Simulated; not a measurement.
## NbSb$_{2}$: single-point calculation

NbSb$_{2}$ (C2/m, 6 atoms in the cell), computed with DFT PBE, scalar-relativistic, plane waves, PAW; levels and slopes on a dense k mesh at the converged density, no spin polarisation.

The structure derives from an entry of the Crystallography Open Database. Figures and captions count atoms from 1; the log counts them from 0 in places.

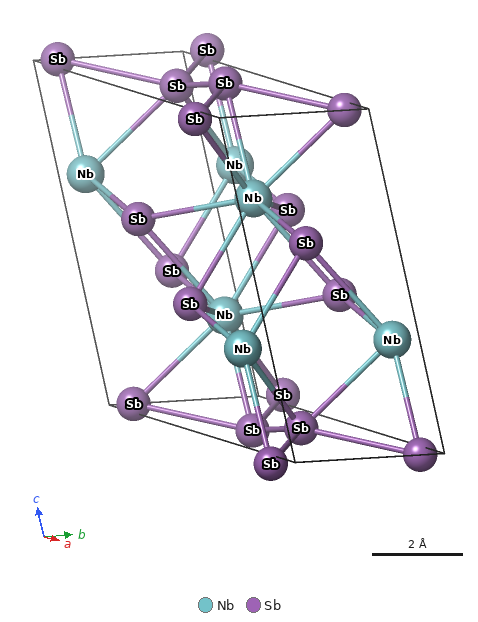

Fig. 1: The structure (ball-and-stick view of the cell 2 times as large as that of the calculation, set on its symmetry axes, seen slightly off an axis).

Summary

```tsv
quantity	value
outcome	converged
space group (tolerance 0.01 Å)	C2/m (12)
electrons treated	86
free energy	−35044.0027 eV
Fermi energy	14.255 eV
pressure	3.78 GPa
largest force (length of the vector)	0.689 eV/Å
hardware	4 threads of Arm Neoverse V1, 24 GiB of memory available, shared host
wall time	2.5 min (CPU time 9.9 min)
peak memory	3.4 GiB
```

The input
```yaml
crystal:
  lattice:
    - [5.1195, -1.81595, 0.0]
    - [5.1195, 1.81595, 0.0]
    - [-4.1753136159, 0.0, 7.2114939651]
  atoms:
    - { symbol: Nb, position: [0.843, 0.843, 0.304] }
    - { symbol: Nb, position: [0.157, 0.157, 0.696] }
    - { symbol: Sb, position: [0.142, 0.142, 0.027] }
    - { symbol: Sb, position: [0.858, 0.858, 0.973] }
    - { symbol: Sb, position: [0.596, 0.596, 0.393] }
    - { symbol: Sb, position: [0.404, 0.404, 0.607] }
basis:
  ecutwfc: 420
kpoints:
  mp_grid: { grid: [12, 12, 6] }
hamiltonian:
  xc: pbe
scf:
  occupations: { method: gaussian, width: 0.05 }
output:
  forces: true
  eigenvalues: true
  eigenstates:
    nscf_kmesh: { grid: [22, 22, 10] }
    top_band: c6
    de_dk: true
    localisation: true
  stress: true
checkpoint:
  write: ck
  compress: false
  write_wavefunctions: false
  write_every: 100000
```

Command:
```bash
dft run input.yaml --threads 4 --pin off --max-ram 10240MiB --backend cpu --events-out ev --progress --plain --runs-dir out
```

The program's output
```
Engine: dft, aarch64-unknown-linux-gnu
Pseudopotentials: kind: paw
Pseudopotential: Nb, paw, valence charge 13, recommended cutoff 420 eV (normal), Nb.paw
Pseudopotential: Sb, paw, valence charge 15, recommended cutoff 420 eV (normal), Sb.paw
Functional definition: PBE
  parameter kappa = 0.804
  parameter beta = 0.06672455060314922
  exchange = pbe_x(kappa = kappa, mu = beta*pi^2/3)
  correlation = pbe_c(beta = beta)
Crystal: 6 atoms, lattice volume = 134.087 Å³
Basis set: ecut = 420 eV, 2605 PW (Γ), exchange–correlation on 80×80×120 points (8 copies of the dense FFT grid, shifted against one another)
Bands: 52, of which v1, the nominal top of the filled ones, is band 43 counted from 1 (42 counted from 0)
Symmetry: 4 space group operations
Space group: C2/m (ITA 12), of the structure as read, at distance tolerance 5.1e-5 Å
k-points: 242 of 864
Non-local potential: Nb, projectors of the file, l = 0: 3, l = 1: 2, l = 2: 2, l = 3: 1
Non-local potential: Sb, projectors of the file, l = 0: 2, l = 1: 2, l = 2: 2, l = 3: 2
PAW form: soft (Blöchl's): semilocal exchange-correlation on the pseudo side does not see the compensation charge
PAW one-centre angular grid: Nb, 590 points (default); XC on 64 Gauss nodes
PAW one-centre angular grid: Sb, 590 points (default); XC on 64 Gauss nodes
Initial density: superposition of atomic densities (neutral atoms: chi_scale 0, normalization atom), corrected by the library's trained network
Initial wavefunctions: pseudopotential atomic-orbital guess
Functional: x = pbe(κ = 0.804, μ = 0.2195149727645171), c = pbe(β = 0.06672455060314922)
SCF iter   1: F=—  HF=-35044.000886 eV  |F-HF|=—  |Δ(HF+E_count)|=         —  Δρ=4.83e-3  dr2=2.79e-2  ethr=1.77e-3  ⟨swp⟩=7.1  Hψ=50546  notcnv=0  defer=27
preconditioner: auto → Kerker (q_TF=auto, 2.534 Å⁻¹)  [metal: Δε(μ)=0.035 eV  Ē_g=6.837 eV  σ=0.050 eV  W_gap=0.35  n_scr=34 (ndim 8)  ℏωp=17.6 eV  f_vac=0.000  D(μ)=0.82/eV (n_scr^D=2)]
SCF iter   2: F=—  HF=-35044.002063 eV  |F-HF|=—  |Δ(HF+E_count)|=   1.18e-3  Δρ=2.82e-3  dr2=9.54e-3  ethr=3.25e-5  ⟨swp⟩=1.8  Hψ=15427  notcnv=0  defer=145
SCF iter   3: F=—  HF=-35044.002747 eV  |F-HF|=—  |Δ(HF+E_count)|=   6.85e-4  Δρ=3.41e-4  dr2=2.09e-4  ethr=1.11e-5  ⟨swp⟩=2.0  Hψ=14491  notcnv=0  defer=145
SCF iter   4: F=—  HF=-35044.002731 eV  |F-HF|=—  |Δ(HF+E_count)|=   1.63e-5  Δρ=1.08e-4  dr2=2.19e-5  ethr=2.43e-7  ⟨swp⟩=2.9  Hψ=21758  notcnv=0  defer=145
SCF iter   5: F=—  HF=-35044.002732 eV  |F-HF|=—  |Δ(HF+E_count)|=   7.50e-7  Δρ=4.05e-5  dr2=3.90e-6  ethr=2.55e-8  ⟨swp⟩=2.0  Hψ=15432  notcnv=0  defer=145
SCF iter   6: F=—  HF=-35044.002687 eV  |F-HF|=—  |Δ(HF+E_count)|=   4.45e-5  Δρ=1.18e-5  dr2=4.15e-7  ethr=4.53e-9  ⟨swp⟩=2.0  Hψ=15537  notcnv=0  defer=145
SCF iter   7: F=—  HF=-35044.002687 eV  |F-HF|=—  |Δ(HF+E_count)|=   1.11e-8  Δρ=3.39e-6  dr2=3.18e-8  ethr=4.83e-10  ⟨swp⟩=2.0  Hψ=15573  notcnv=0  defer=145
SCF iter   8: F=—  HF=-35044.002687 eV  |F-HF|=—  |Δ(HF+E_count)|=   1.87e-9  Δρ=1.08e-6  dr2=4.01e-9  ethr=3.70e-11  ⟨swp⟩=3.0  Hψ=20476  notcnv=0  defer=145
SCF iter   9: F=—  HF=-35044.002687 eV  |F-HF|=—  |Δ(HF+E_count)|=  3.78e-10  Δρ=4.08e-7  dr2=4.10e-10  ethr=4.66e-12  ⟨swp⟩=2.0  Hψ=17922  notcnv=0  defer=145
SCF iter  10: F=—  HF=-35044.002687 eV  |F-HF|=—  |Δ(HF+E_count)|=  2.91e-11  Δρ=1.00e-7  dr2=2.68e-11  ethr=1.00e-12  ⟨swp⟩=2.3  Hψ=19771  notcnv=0  defer=145
SCF iter  11: F=-35044.002687 eV  HF=-35044.002687 eV  |F-HF|=7.28e-12  |Δ(HF+E_count)|=  7.28e-12  Δρ=2.63e-8  dr2=1.23e-12  ethr=1.00e-12  ⟨swp⟩=10.7  Hψ=57366  notcnv=0
SCF 1 converged in 11 iterations: F = -35044.002687 eV  dr2 = 1.23e-12
  greatest PAW one-centre occupation: 0.998 electrons in one spin orbital (limit 2), on the Nb atom at site 1 (counted from 0), in its partial waves of l = 0
```

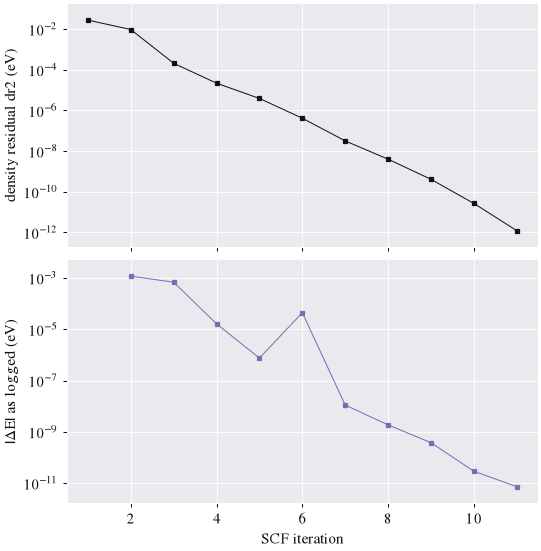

Fig. 2: Convergence of the self-consistent field: density residual dr2 and size of the energy change against the SCF iteration. The residual falls at every step.

```
NSCF: frozen V_eff on 1278 k-points
SCF converged after 11 iterations
Free energy (F): -35044.002687 eV
Harris-Foulkes:  -35044.002687 eV  (|F-HF|=7.28e-12)
Internal energy: -35044.001614 eV  (E = F + TS)
E sigma→0 (E₀):  -35044.002151 eV
Entropy (-TS):   -0.001073 eV (-0.179 meV/atom)
Fermi energy:    14.254784 eV
--- Per-component energies (eV) ---
  E_band       = -650.200988
  E_kinetic    = 1623.179649
  E_local      = -7104.183450  (includes V_loc(G=0)·N_el)
  E_nonlocal   = 1695.381322
  E_hartree    = 3077.928645
  E_xc         = -907.765434
  E_vxc        = -815.429716  (∫ρ·V_xc dr)
  E_paw        = -24455.579055  (= ΣΔE_a)
  E_vpaw       = -2205.006094  (= ΣTr[D̂ρ^β])
  E_aug_tail   = 0.000008  (compensation charges beyond the density's cutoff)
  E_ewald      = -8972.963299
  E_smearing   = -0.001073  (= −TS)
  E_closure    = -0.000000  (closes the sum)
  Σ components = -35044.002687   (vs F -35044.002687, Δ=0.00e0)
--- Forces (eV/Å), atoms counted from 1 ---
  atom   1  Nb     0.19641628    -0.00000000     0.46402123
  atom   2  Nb    -0.19641628     0.00000000    -0.46402123
  atom   3  Sb     0.49809234    -0.00000000     0.47572959
  atom   4  Sb    -0.49809234     0.00000000    -0.47572959
  atom   5  Sb     0.02869153    -0.00000000    -0.29130597
  atom   6  Sb    -0.02869153     0.00000000     0.29130597
  max |Σ_I F_I| component: 0.00e0 eV/Å
--- Stress (GPa, compression-positive) ---
        5.042469       0.000000      -0.778134
        0.000000       2.290984      -0.000000
       -0.778134      -0.000000       4.021330
  P = ⅓ Tr σ = 3.7849 GPa (37.849 kbar)
--- Band table (eV; the first three rows and the last of 242) ---
  k-point 0: bands = ["-40.7140", "-40.7016", "-16.8786", "-16.8718", "-16.8332", "-16.8109", "-16.7902", "-16.7187", "-14.8037", "-14.6653", "-14.6437", "-14.6436", "-14.5937", "-14.5613", "-14.5474", "-14.5398", "-14.5394", "-14.4771", "-14.4676", "-14.4614", "-14.4535", "-14.4380", "-14.4268", "-14.4130", "-14.4106", "-14.4102", "-14.4059", "-14.3637", "1.7677", "3.7038", "5.4529", "6.9736", "8.6648", "9.5243", "10.0458", "11.6702", "12.6001", "12.6979", "12.7406", "12.8002", "13.3579", "13.5881", "13.9767", "14.7514", "15.5793", "16.5530", "16.5612", "17.1039", "17.1309", "17.3444", "18.3710", "18.7520"]
  k-point 1: bands = ["-40.7140", "-40.7016", "-16.8810", "-16.8697", "-16.8341", "-16.8103", "-16.7908", "-16.7174", "-14.8036", "-14.6654", "-14.6435", "-14.6434", "-14.5938", "-14.5613", "-14.5466", "-14.5395", "-14.5394", "-14.4764", "-14.4685", "-14.4623", "-14.4535", "-14.4382", "-14.4267", "-14.4131", "-14.4111", "-14.4101", "-14.4057", "-14.3637", "1.8372", "3.4976", "5.5833", "6.9869", "8.7414", "9.6235", "10.0217", "11.7649", "12.2776", "12.5595", "12.7737", "12.9375", "13.4174", "13.5213", "13.8151", "14.8533", "15.6924", "16.2608", "16.4857", "17.0010", "17.1986", "17.3988", "18.4395", "18.8126"]
  k-point 2: bands = ["-40.7139", "-40.7017", "-16.8845", "-16.8666", "-16.8359", "-16.8089", "-16.7923", "-16.7149", "-14.8036", "-14.6655", "-14.6431", "-14.6429", "-14.5939", "-14.5613", "-14.5448", "-14.5396", "-14.5389", "-14.4747", "-14.4703", "-14.4645", "-14.4534", "-14.4386", "-14.4267", "-14.4135", "-14.4120", "-14.4101", "-14.4054", "-14.3635", "2.0225", "3.0961", "5.7771", "7.0049", "8.9883", "9.7528", "10.0575", "11.5903", "12.0494", "12.5223", "12.6826", "12.9175", "13.4439", "13.5383", "13.7224", "14.7560", "15.9391", "16.0166", "16.3601", "16.8159", "17.2024", "17.3773", "18.4887", "18.6538"]
  k-point 241: bands = ["-40.7139", "-40.7016", "-16.8791", "-16.8706", "-16.8406", "-16.8076", "-16.7889", "-16.7192", "-14.8233", "-14.7565", "-14.6434", "-14.5670", "-14.5615", "-14.5604", "-14.5381", "-14.5369", "-14.5178", "-14.5001", "-14.4832", "-14.4721", "-14.4490", "-14.4278", "-14.4246", "-14.4228", "-14.4189", "-14.4070", "-14.3840", "-14.3735", "3.2432", "3.2833", "4.6934", "4.8527", "8.9668", "9.1148", "12.1389", "12.5778", "12.6954", "12.7646", "12.8558", "13.3008", "13.6388", "13.8026", "14.4098", "14.5717", "15.4428", "15.6985", "16.0928", "16.8758", "17.1284", "17.2417", "18.1507", "18.5345"]
--- Fermi surface from the table of eigenstates, both spin states counted (twice the sheets' area in a run without spin) ---
  How far the three rows differ hints at the mesh's error and does not bound it.
  reading                E - E_F (eV)   area (Å⁻²)  resistivity times mean free path along x, y, z (Ω·m²), under one mean free path over the surface
  by tetrahedra               -0.0126        2.742  1.0289e-14  1.0858e-14  1.2704e-14
  by the states' slopes       -0.0045        3.579  9.6647e-15  8.0648e-15  8.1603e-15
  on every second point       -0.0170        1.782  1.5171e-14  1.6345e-14  2.0956e-14
```

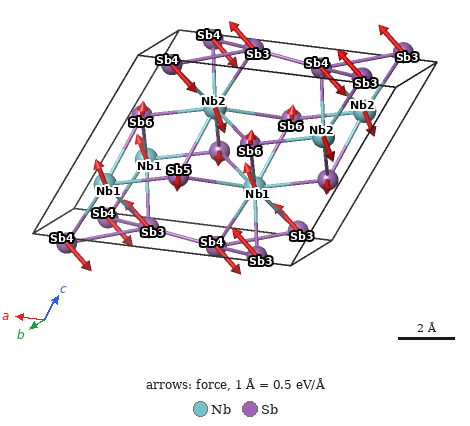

Fig. 3: Forces on the atoms as red arrows (ball-and-stick view of the cell 2 times as large as that of the calculation, set on its symmetry axes, seen at an oblique angle; atoms are numbered from 1 in the order of the input). The largest act on Sb3, Sb4 (0.69 eV/Å); Nb1, Nb2 (0.50 eV/Å); Sb5, Sb6 (0.29 eV/Å). The geometry is not a stationary point of this energy.
